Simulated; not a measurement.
## Single-point calculation, with input and output: C₅H₁₂OZn

- system: C₅H₁₂OZn
- method: RKS PBE0-D4/def2-TZVPP

The geometry is a transition state. The reaction was set up to form Zn1–O4 and C2–C5 and to break Zn1–C2 (atoms counted from 1 in the order of the input); sticks are drawn by distance alone. The geometry comes from this level: PBE0-D4/def2-TZVP.

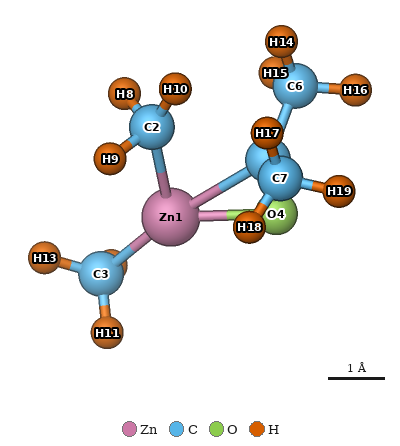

Fig. 1: The input geometry (ball-and-stick view, seen at a tilt; atoms are numbered from 1 in the order of the input). Sticks mark near contacts. Bond lengths as drawn: C–C 1.51 Å, C–H 1.09 to 1.10 Å, C–O 1.30 Å, C–Zn 1.95 to 2.35 Å and O–Zn 1.94 Å.

### The input
```yaml
crystal:
  periodic: [false, false, false]
  atoms:
    - {symbol: Zn, position_ang: [-0.926753, 0.293540, -1.033018]}
    - {symbol: C, position_ang: [-0.301442, -1.335399, 0.231798]}
    - {symbol: C, position_ang: [-2.285946, 0.341419, -2.425548]}
    - {symbol: O, position_ang: [0.349469, 1.505989, -0.209254]}
    - {symbol: C, position_ang: [0.775657, 0.558411, 0.563890]}
    - {symbol: C, position_ang: [0.421354, 0.681495, 2.021940]}
    - {symbol: C, position_ang: [2.151019, 0.025016, 0.261151]}
    - {symbol: H, position_ang: [-1.312793, -1.492120, 0.628315]}
    - {symbol: H, position_ang: [-0.156811, -1.989501, -0.638361]}
    - {symbol: H, position_ang: [0.388541, -1.685260, 0.993406]}
    - {symbol: H, position_ang: [-1.854573, 0.697286, -3.363847]}
    - {symbol: H, position_ang: [-3.091647, 1.024112, -2.145886]}
    - {symbol: H, position_ang: [-2.713790, -0.648917, -2.592781]}
    - {symbol: H, position_ang: [0.701633, -0.192857, 2.608179]}
    - {symbol: H, position_ang: [-0.641129, 0.887537, 2.148109]}
    - {symbol: H, position_ang: [0.974247, 1.548588, 2.401520]}
    - {symbol: H, position_ang: [2.422631, -0.836575, 0.870177]}
    - {symbol: H, position_ang: [2.248456, -0.222842, -0.795530]}
    - {symbol: H, position_ang: [2.851877, 0.840080, 0.475739]}
basis:
  gaussian: {orbitals: def2-TZVPP}
hamiltonian: {xc: pbe0, dispersion: d4}
output: {orbitals: {seedname: orbitals}}
```

Run on 5 CPU threads and a GPU, shared host.

Launched with:
```bash
dft run in.yaml --threads 5 --pin off --events-out ev --progress --plain --max-ram 66560MiB --backend cuda --devices 0, --max-vram 37GiB
```

### Log
```
Functional definition: PBE0
  name "PBE0"
  cite "Adamo & Barone, J. Chem. Phys. 110, 6158 (1999) doi:10.1063/1.478522"
  cite "Perdew, Burke & Ernzerhof, Phys. Rev. Lett. 77, 3865 (1996) doi:10.1103/PhysRevLett.77.3865"
  parent pbe
  parameter a = 0.25
  parameter kappa = 0.804
  parameter beta = 0.06672455060314922
  exchange = (1 - a)*pbe_x(kappa = kappa, mu = beta*pi^2/3) + a*exact_x
  correlation = pbe_c(beta = beta)
2343 factors; their error is unknown
mean field evaluation 1: about -55814.5200 eV, gradient 9.9e1 eV
mean field evaluation 2: about -55802.3603 eV, gradient 1.3e2 eV
mean field evaluation 4: about -55833.7471 eV, gradient 7.3e0 eV
mean field evaluation 8: about -55833.8280 eV, gradient 2.9e-1 eV
mean field evaluation 16: about -55833.8959 eV, gradient 6.4e-4 eV
mean field -55833.89590321 eV, -2051.8578288689 hartree, gradient 4.7e-5 eV, S^2 0.000000; 0 other end points of the search recorded, 0 dependent functions left out
reference -55833.89594668 eV, -2051.8578304665 hartree; 40, 40 occupied and 378, 378 virtual orbitals, 2343 factors
Total energy: -55834.26588713 eV, -2051.8714255275 hartree
```

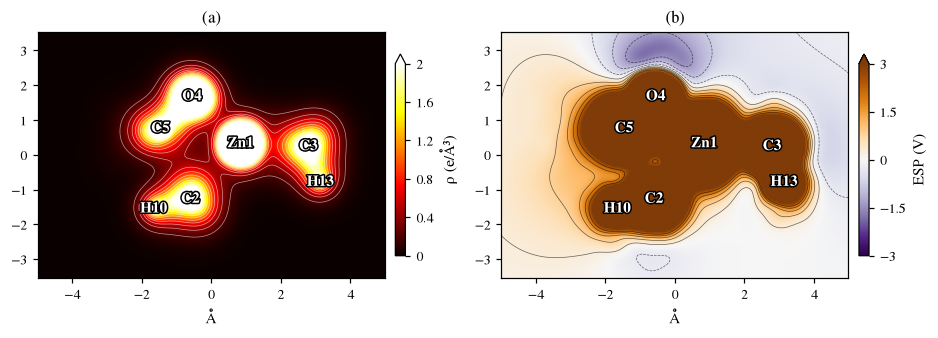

Fig. 2: (a) electron density; (b) electrostatic potential on the plane of atoms Zn1, C5 and O4. C–O (1.30 Å): ρ at the midpoint is about 2.8 e/Å³. C–Zn (1.95 Å): ρ is about 0.76 e/Å³ halfway.

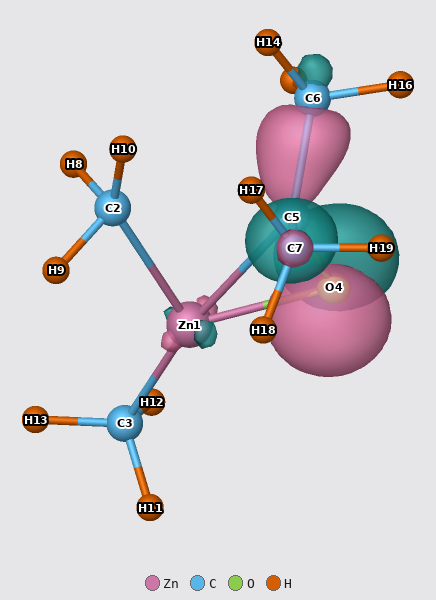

Fig. 3: One frontier orbital at ±0.2 Å⁻³ᐟ² (teal and pink are the two phases), seen at an oblique angle. The HOMO−1, at −7.47 eV.

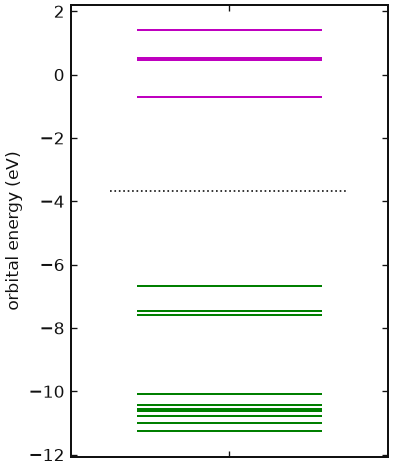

Fig. 4: Orbital energies near the frontier; the dotted line parts filled from empty levels, and levels within 0.02 eV of each other stand side by side. Highest filled −6.67 eV, lowest empty −0.70 eV, 5.97 eV apart.

### Key numbers

| quantity | value |
| --- | --- |
| outcome | converged |
| total energy | −55834.2659 eV |
| mean-field energy | −55833.8959 eV |
| dispersion energy | −0.3699 eV |
| SCF solution under orbital rotations | stable |
| HOMO | −6.67 eV |
| LUMO | −0.70 eV |
| wall time | 13 s (CPU time 4 s; the host was busy) |
| peak memory | 0.92 GiB |

Hardware: one NVIDIA H100 GPU, with 5 threads of AMD EPYC 7R13. The machine and GPU were shared, and the program was a development build.
